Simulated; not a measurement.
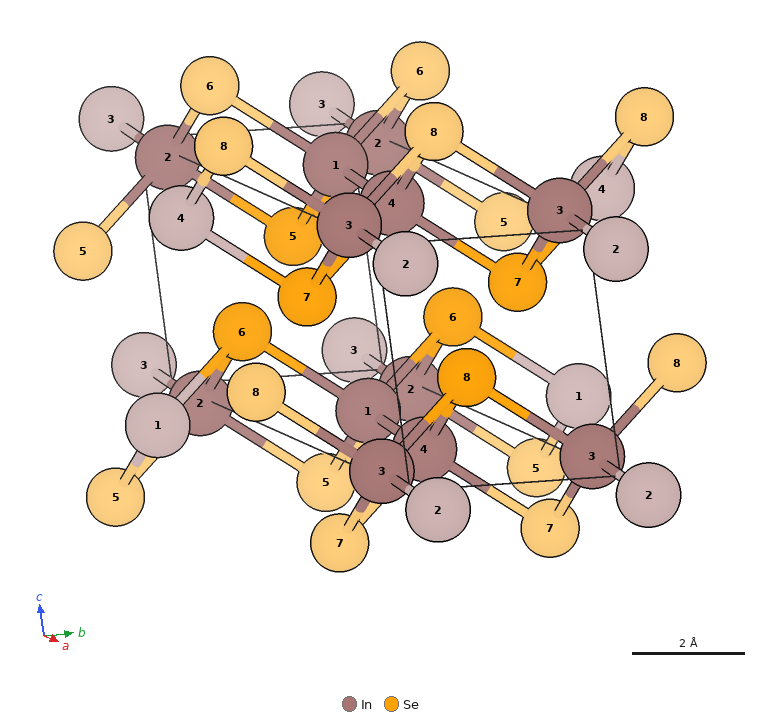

Fig. 1: The starting structure (ball-and-stick view of the cell of the calculation, seen slightly off an axis; neighbours outside the cell are drawn fainter; atoms are numbered from 1 in the order of the input). An atom can appear more than once, as a periodic image. Near neighbours in the periodic cell (some may lie outside the picture): In has 1 In at 2.75 Å and 3 Se at 2.63 to 2.66 Å; Se has 3 In at 2.63 to 2.66 Å.

# Geometry relaxation of InSe (part 1 of 2)

System: InSe (C2/m, 8 atoms in the cell).
Method: DFT PBEsol, scalar-relativistic, plane waves, PAW, no spin polarisation.

The structure derives from an entry of the Crystallography Open Database. It belongs to a series of runs on one base structure; here: equal strain along all axes, cell held, atoms relaxed: -1.5 %. Figures and captions count atoms from 1; the log counts them from 0 in places.

### The program's output
```
Warning: output.stress: scf.convergence.dr2_threshold = 6.4e-8 eV (the default of a walk held to its f_tol) is looser than the 8e-10 eV advised for a printed stress (1e-10 eV for each atom of the cell: 8). What an SCF threshold leaves in a stress goes as its square root, and in the free energy as the threshold itself, and one threshold admits the most on a small cell: of the crystals measured, under no hybrid functional and no lock of the moments, on runs that ended without the residual-converged pass, on stresses that held no estimate of that error, the worst erred by over 100 MPa in a component at 1e-7 eV an atom and by under 5 at 1e-10. Every solve of this run answers to scf.convergence.dr2_threshold, and the tensor of one is reported: a single SCF on the reported geometry and on this run's grids (its basis.xc_grid and basis.ecutrho_ratio typed), with scf.convergence.dr2_threshold at 8e-10 eV or tighter, prints it and tightens no other solve. Else set scf.convergence.dr2_threshold to 8e-10 eV or tighter. The threshold is an SCF's pass mark: one that does not reach it within its budget of iterations ends unconverged, or closes short of it on a stop that the run arms, and scf.convergence.dr2_threshold's page says what that costs each kind of run
Engine: dft, x86_64-unknown-linux-gnu
Pseudopotentials: kind: paw
Pseudopotential: In, paw, valence charge 13, recommended cutoff 420 eV (normal), In.paw
Pseudopotential: Se, paw, valence charge 16, recommended cutoff 420 eV (normal), Se.paw
Functional definition: PBEsol
  exchange = pbesol_x
  correlation = pbesol_c
Crystal: 8 atoms, lattice volume = 197.122 Å³
Basis set: ecut = 420 eV, 3865 PW (Γ), exchange–correlation on 160×60×64 points (8 copies of the dense FFT grid, shifted against one another)
Bands: 70, of which v1, the nominal top of the filled ones, is band 58 counted from 1 (57 counted from 0)
Symmetry: 8 space group operations
Space group: C2/m (ITA 12), of the structure as read, at distance tolerance 5.8e-5 Å
k-points: 70 of 192
Non-local potential: In, projectors of the file, l = 0: 2, l = 1: 2, l = 2: 2, l = 3: 2
Non-local potential: Se, projectors of the file, l = 0: 2, l = 1: 2, l = 2: 3, l = 3: 1
PAW form: soft (Blöchl's): semilocal exchange-correlation on the pseudo side does not see the compensation charge
PAW frozen core: In, regenerated for the run's functional, and the local potential with it (the file was generated under x = pbe(κ = 0.804, μ = 0.2195149727645171), c = pbe(β = 0.06672455060314922))
PAW frozen core: Se, regenerated for the run's functional, and the local potential with it (the file was generated under x = pbe(κ = 0.804, μ = 0.2195149727645171), c = pbe(β = 0.06672455060314922))
PAW one-centre angular grid: In, 590 points (default); XC on 64 Gauss nodes
PAW one-centre angular grid: Se, 590 points (default); XC on 64 Gauss nodes
Initial density: superposition of atomic densities (neutral atoms: chi_scale 0, normalization atom), corrected by the library's trained network
Initial wavefunctions: pseudopotential atomic-orbital guess
Functional: x = pbesol(κ = 0.804, μ = 0.12345679012345678), c = pbesol(β = 0.046)
SCF iter   1: F=—  HF=-43802.160747 eV  |F-HF|=—  |Δ(HF+E_count)|=         —  Δρ=4.24e-3  dr2=4.77e-2  ethr=1.77e-3  ⟨swp⟩=6.1  Hψ=19423  notcnv=0  defer=28
preconditioner: auto → Resta (q_TF=auto, 2.498 Å⁻¹)  ε∞=3.7  [insulator: Δε(μ)=0.732 eV  Ē_g=14.103 eV  σ=0.020 eV  W_gap=1.00  n_scr=56 (ndim 8)  ℏωp=23.1 eV  f_vac=0.008  D(μ)=0.00/eV (n_scr^D=0)  ε∞_Penn≈3.7]
SCF iter   2: F=—  HF=-43802.147647 eV  |F-HF|=—  |Δ(HF+E_count)|=   1.31e-2  Δρ=1.97e-3  dr2=1.22e-2  ethr=4.12e-5  ⟨swp⟩=3.1  Hψ=8795  notcnv=0  defer=381
SCF iter   3: F=—  HF=-43802.144700 eV  |F-HF|=—  |Δ(HF+E_count)|=   2.95e-3  Δρ=4.28e-4  dr2=6.27e-4  ethr=1.05e-5  ⟨swp⟩=2.0  Hψ=5931  notcnv=0  defer=381
SCF iter   4: F=—  HF=-43802.144724 eV  |F-HF|=—  |Δ(HF+E_count)|=   2.36e-5  Δρ=1.21e-4  dr2=2.93e-5  ethr=5.41e-7  ⟨swp⟩=2.0  Hψ=5779  notcnv=0  defer=381
SCF iter   5: F=—  HF=-43802.144737 eV  |F-HF|=—  |Δ(HF+E_count)|=   1.27e-5  Δρ=3.84e-5  dr2=3.27e-6  ethr=2.52e-8  ⟨swp⟩=2.0  Hψ=8579  notcnv=0  defer=381
SCF iter   6: F=-43802.144738 eV  HF=-43802.144738 eV  |F-HF|=5.11e-8  |Δ(HF+E_count)|=   1.02e-6  Δρ=9.38e-6  dr2=2.07e-7  ethr=1.38e-9  ⟨swp⟩=9.3  Hψ=23568  notcnv=0
SCF 1 converged in 6 iterations: F = -43802.144738 eV  dr2 = 2.07e-7
  greatest PAW one-centre occupation: 1.000 electrons in one spin orbital (limit 2), on the Se atom at site 7 (counted from 0), in its partial waves of l = 2
relax step   1: F+E_penalty+E_count = -43802.14473770 eV  Δ(F+E_penalty+E_count) = +0.000e0 eV  max|allowed force component| = 3.211e-1 eV/Å  Δτ_max = 0.0000 Å  (6 SCF iters, dr2 threshold 1.60e-6 eV, accepted)
Initial density: handed on by an earlier stage of this run
Initial wavefunctions: those handed on with the density
iter 1 solved again at ethr=5.72e-5 eV; its pass at ethr=3.10e-3 eV (dr2=6.63e-2 eV) is discarded
SCF iter   1: F=—  HF=-43802.144966 eV  |F-HF|=—  |Δ(HF+E_count)|=         —  Δρ=6.95e-3  dr2=6.76e-2  ethr=5.72e-5  ⟨swp⟩=1.2  Hψ=14953  notcnv=0  defer=390
preconditioner: auto → Resta (q_TF=auto, 2.498 Å⁻¹)  ε∞=3.7  [insulator: Δε(μ)=0.541 eV  Ē_g=13.985 eV  σ=0.020 eV  W_gap=1.00  n_scr=56 (ndim 8)  ℏωp=23.1 eV  f_vac=0.005  D(μ)=0.00/eV (n_scr^D=0)  ε∞_Penn≈3.7]
SCF iter   2: F=—  HF=-43802.121874 eV  |F-HF|=—  |Δ(HF+E_count)|=   2.31e-2  Δρ=3.14e-3  dr2=1.32e-2  ethr=5.72e-5  ⟨swp⟩=2.1  Hψ=6048  notcnv=0  defer=390
SCF iter   3: F=—  HF=-43802.117857 eV  |F-HF|=—  |Δ(HF+E_count)|=   4.02e-3  Δρ=4.71e-4  dr2=5.38e-4  ethr=1.13e-5  ⟨swp⟩=2.0  Hψ=9020  notcnv=0  defer=390
SCF iter   4: F=—  HF=-43802.118094 eV  |F-HF|=—  |Δ(HF+E_count)|=   2.36e-4  Δρ=1.16e-4  dr2=2.89e-5  ethr=4.63e-7  ⟨swp⟩=2.0  Hψ=8897  notcnv=0  defer=390
iter 5 did not close the SCF: its close was put off for the readings that it lacked (scf_convergence_deferred on its scf_iter line)
SCF iter   5: F=-43802.118056 eV  HF=-43802.118055 eV  |F-HF|=4.80e-7  |Δ(HF+E_count)|=   3.82e-5  Δρ=4.15e-5  dr2=3.41e-6  ethr=2.49e-8  ⟨swp⟩=2.0  Hψ=8570  notcnv=0  defer=390
SCF iter   6: F=-43802.118056 eV  HF=-43802.118056 eV  |F-HF|=7.09e-8  |Δ(HF+E_count)|=   9.27e-7  Δρ=1.11e-5  dr2=2.66e-7  ethr=2.94e-9  ⟨swp⟩=8.3  Hψ=18620  notcnv=0
SCF 2 converged in 6 iterations: F = -43802.118056 eV  dr2 = 2.66e-7
relax step   2: F+E_penalty+E_count = -43802.11805631 eV  Δ(F+E_penalty+E_count) = +2.668e-2 eV  max|allowed force component| = 4.356e-1 eV/Å  Δτ_max = 0.1022 Å  (6 SCF iters, dr2 threshold 6.45e-6 eV, rejected (line search))
SCF iter   1: F=—  HF=-43802.180150 eV  |F-HF|=—  |Δ(HF+E_count)|=         —  Δρ=4.41e-3  dr2=2.78e-2  ethr=2.33e-4  ⟨swp⟩=4.5  Hψ=9997  notcnv=0  defer=383
preconditioner: auto → Resta (q_TF=auto, 2.498 Å⁻¹)  ε∞=3.7  [insulator: Δε(μ)=0.693 eV  Ē_g=14.065 eV  σ=0.020 eV  W_gap=1.00  n_scr=56 (ndim 8)  ℏωp=23.1 eV  f_vac=0.005  D(μ)=0.00/eV (n_scr^D=0)  ε∞_Penn≈3.7]
SCF iter   2: F=—  HF=-43802.171179 eV  |F-HF|=—  |Δ(HF+E_count)|=   8.97e-3  Δρ=1.98e-3  dr2=5.23e-3  ethr=2.40e-5  ⟨swp⟩=2.4  Hψ=7841  notcnv=0  defer=387
SCF iter   3: F=—  HF=-43802.169611 eV  |F-HF|=—  |Δ(HF+E_count)|=   1.57e-3  Δρ=2.91e-4  dr2=1.91e-4  ethr=4.51e-6  ⟨swp⟩=2.0  Hψ=8466  notcnv=0  defer=387
SCF iter   4: F=—  HF=-43802.169679 eV  |F-HF|=—  |Δ(HF+E_count)|=   6.73e-5  Δρ=7.32e-5  dr2=1.08e-5  ethr=1.65e-7  ⟨swp⟩=2.5  Hψ=7474  notcnv=0  defer=387
SCF iter   5: F=—  HF=-43802.169753 eV  |F-HF|=—  |Δ(HF+E_count)|=   7.47e-5  Δρ=1.91e-5  dr2=8.05e-7  ethr=9.34e-9  ⟨swp⟩=2.0  Hψ=8573  notcnv=0  defer=387
SCF iter   6: F=—  HF=-43802.169753 eV  |F-HF|=—  |Δ(HF+E_count)|=   1.42e-7  Δρ=7.76e-6  dr2=1.36e-7  ethr=8.62e-11  ⟨swp⟩=9.8  Hψ=21455  notcnv=0
SCF iter   7: F=-43802.169753 eV  HF=-43802.169753 eV  |F-HF|=2.29e-9  |Δ(HF+E_count)|=   5.89e-8  Δρ=2.08e-6  dr2=8.19e-9  ethr=8.62e-11  ⟨swp⟩=4.1  Hψ=17414  notcnv=0
SCF 3 converged in 7 iterations: F = -43802.169753 eV  dr2 = 8.19e-9
relax step   3: F+E_penalty+E_count = -43802.16975341 eV  Δ(F+E_penalty+E_count) = -2.502e-2 eV  max|allowed force component| = 2.151e-2 eV/Å  Δτ_max = 0.0383 Å  (7 SCF iters, accepted)
SCF iter   1: F=—  HF=-43802.169771 eV  |F-HF|=—  |Δ(HF+E_count)|=         —  Δρ=2.61e-4  dr2=1.21e-4  ethr=6.15e-7  ⟨swp⟩=2.7  Hψ=9667  notcnv=0  defer=389
preconditioner: auto → Resta (q_TF=auto, 2.498 Å⁻¹)  ε∞=3.7  [insulator: Δε(μ)=0.670 eV  Ē_g=14.068 eV  σ=0.020 eV  W_gap=1.00  n_scr=56 (ndim 8)  ℏωp=23.1 eV  f_vac=0.005  D(μ)=0.00/eV (n_scr^D=0)  ε∞_Penn≈3.7]
SCF iter   2: F=—  HF=-43802.169735 eV  |F-HF|=—  |Δ(HF+E_count)|=   3.58e-5  Δρ=9.85e-5  dr2=1.28e-5  ethr=1.04e-7  ⟨swp⟩=2.0  Hψ=8099  notcnv=0  defer=389
SCF iter   3: F=—  HF=-43802.169812 eV  |F-HF|=—  |Δ(HF+E_count)|=   7.62e-5  Δρ=2.17e-5  dr2=6.45e-7  ethr=1.10e-8  ⟨swp⟩=2.0  Hψ=7171  notcnv=0  defer=389
iter 4 did not close the SCF: its close was put off for the readings that it lacked (scf_convergence_deferred on its scf_iter line)
SCF iter   4: F=-43802.169812 eV  HF=-43802.169812 eV  |F-HF|=4.46e-9  |Δ(HF+E_count)|=   1.93e-7  Δρ=3.74e-6  dr2=2.12e-8  ethr=5.56e-10  ⟨swp⟩=2.1  Hψ=7428  notcnv=0  defer=389
iter 5 did not close the SCF: its close was put off for the readings that it lacked (scf_convergence_deferred on its scf_iter line)
SCF iter   5: F=-43802.169812 eV  HF=-43802.169812 eV  |F-HF|=1.46e-11  |Δ(HF+E_count)|=  1.75e-10  Δρ=6.23e-7  dr2=7.53e-10  ethr=1.83e-11  ⟨swp⟩=2.0  Hψ=7171  notcnv=0  defer=389
SCF iter   6: F=-43802.169812 eV  HF=-43802.169812 eV  |F-HF|=1.02e-10  |Δ(HF+E_count)|=  2.76e-10  Δρ=2.14e-7  dr2=9.39e-11  ethr=1.00e-12  ⟨swp⟩=5.4  Hψ=16541  notcnv=0
SCF 4 converged in 6 iterations: F = -43802.169812 eV  dr2 = 9.39e-11
relax step   4: F+E_penalty+E_count = -43802.16981177 eV  Δ(F+E_penalty+E_count) = -5.836e-5 eV  max|allowed force component| = 1.362e-2 eV/Å  Δτ_max = 0.0025 Å  (6 SCF iters, accepted)
SCF iter   1: F=—  HF=-43802.169780 eV  |F-HF|=—  |Δ(HF+E_count)|=         —  Δρ=2.04e-4  dr2=7.06e-5  ethr=9.35e-7  ⟨swp⟩=2.3  Hψ=8513  notcnv=0  defer=389
preconditioner: auto → Resta (q_TF=auto, 2.498 Å⁻¹)  ε∞=3.7  [insulator: Δε(μ)=0.666 eV  Ē_g=14.067 eV  σ=0.020 eV  W_gap=1.00  n_scr=56 (ndim 8)  ℏωp=23.1 eV  f_vac=0.005  D(μ)=0.00/eV (n_scr^D=0)  ε∞_Penn≈3.7]
SCF iter   2: F=—  HF=-43802.169773 eV  |F-HF|=—  |Δ(HF+E_count)|=   7.91e-6  Δρ=7.84e-5  dr2=7.87e-6  ethr=6.08e-8  ⟨swp⟩=2.1  Hψ=8207  notcnv=0  defer=389
SCF iter   3: F=—  HF=-43802.169840 eV  |F-HF|=—  |Δ(HF+E_count)|=   6.74e-5  Δρ=1.57e-5  dr2=3.00e-7  ethr=6.79e-9  ⟨swp⟩=2.0  Hψ=7165  notcnv=0  defer=389
iter 4 did not close the SCF: its close was put off for the readings that it lacked (scf_convergence_deferred on its scf_iter line)
SCF iter   4: F=-43802.169840 eV  HF=-43802.169840 eV  |F-HF|=2.74e-9  |Δ(HF+E_count)|=   1.43e-7  Δρ=2.60e-6  dr2=1.19e-8  ethr=2.59e-10  ⟨swp⟩=3.0  Hψ=8571  notcnv=0  defer=389
iter 5 did not close the SCF: its close was put off for the readings that it lacked (scf_convergence_deferred on its scf_iter line)
SCF iter   5: F=-43802.169840 eV  HF=-43802.169840 eV  |F-HF|=1.09e-10  |Δ(HF+E_count)|=  6.04e-10  Δρ=4.74e-7  dr2=6.30e-10  ethr=1.02e-11  ⟨swp⟩=2.0  Hψ=7171  notcnv=0  defer=389
SCF iter   6: F=-43802.169840 eV  HF=-43802.169840 eV  |F-HF|=7.28e-12  |Δ(HF+E_count)|=  1.46e-10  Δρ=1.78e-7  dr2=6.10e-11  ethr=1.00e-12  ⟨swp⟩=6.4  Hψ=16338  notcnv=0
SCF 5 converged in 6 iterations: F = -43802.169840 eV  dr2 = 6.10e-11
relax step   5: F+E_penalty+E_count = -43802.16984009 eV  Δ(F+E_penalty+E_count) = -2.832e-5 eV  max|allowed force component| = 6.434e-3 eV/Å  Δτ_max = 0.0024 Å  (6 SCF iters, accepted)
```

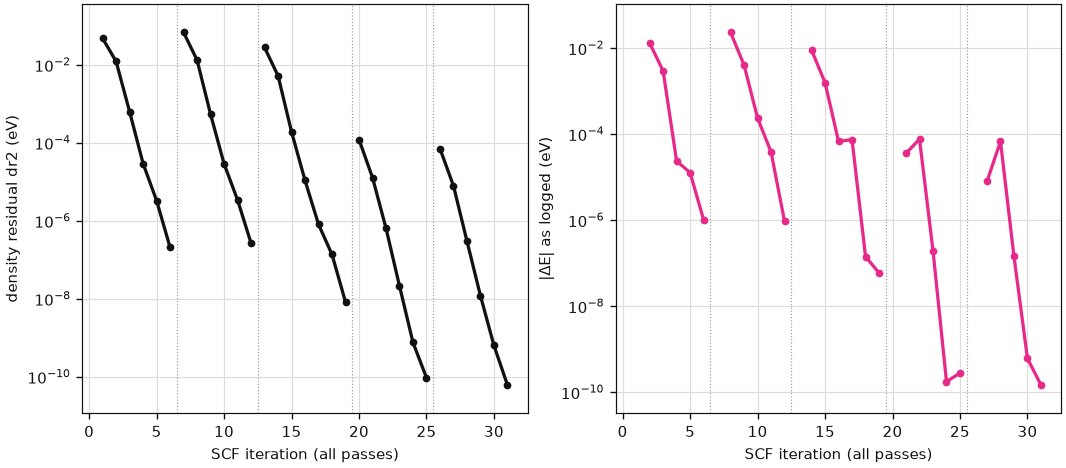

Fig. 2: Convergence of the self-consistent field: density residual dr2 and size of the energy change against the SCF iteration. The dotted lines part the SCF passes of the relaxation: geometry steps, rejected trials and re-solves on a re-selected basis. The 5 passes take 6 to 7 iterations each, 31 in all.

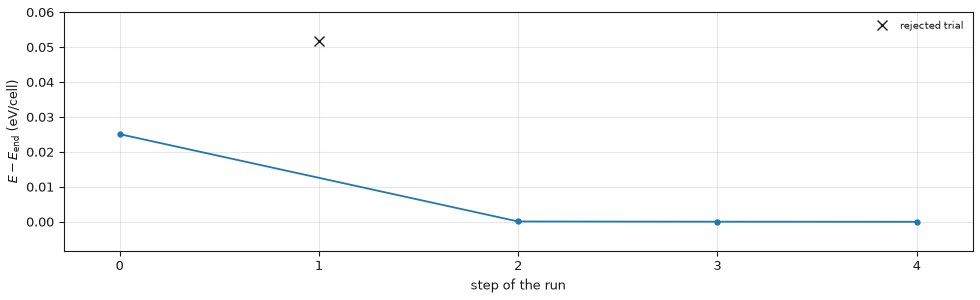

Fig. 3: Progress of the relaxation, step by step (the first geometry is step 0 here and step 1 in the log).

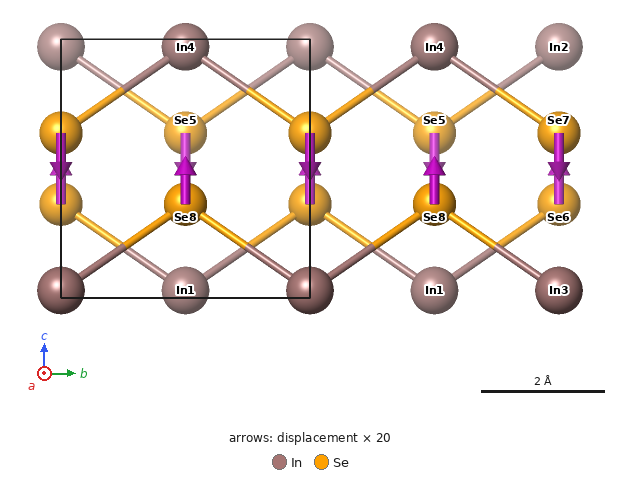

Fig. 4: The starting structure with the displacements as pink arrows, magnified 20 times (ball-and-stick view of the cell of the calculation, repeated 1 × 2 × 1, along the a axis). The largest moves, 0.040 Å, are those of Se5, Se6, Se7 and Se8. By element the largest moves are Se 0.040 Å, In 0.002 Å. The cell doesn't change. Among the contacts that change: In1–Se5 2.633 → 2.655 Å, In1–Se6 2.657 → 2.680 Å. The space group stays C2/m (No. 12). The energy falls by 25.1 meV per cell of the calculation in 4 geometry steps. The largest force component goes from 0.32 to 0.0064 eV/Å. The line search rejected the trial step at point 1 (counted from 0) and went back. (Atoms are counted from 1 in the order of the input.)

The PBEsol relaxation behind this (8 atoms in its input) needed 4 min (wall time) on one thread of Intel Xeon Platinum 8259CL (Skylake/Cascade Lake), with a peak memory of 0.97 GiB. Command: `dft run input.yaml --threads 1 --pin off --max-ram 2560MiB --backend cpu --events-out ev --progress --plain --runs-dir out`. The host was shared, so the time is rough. The program was a development build.
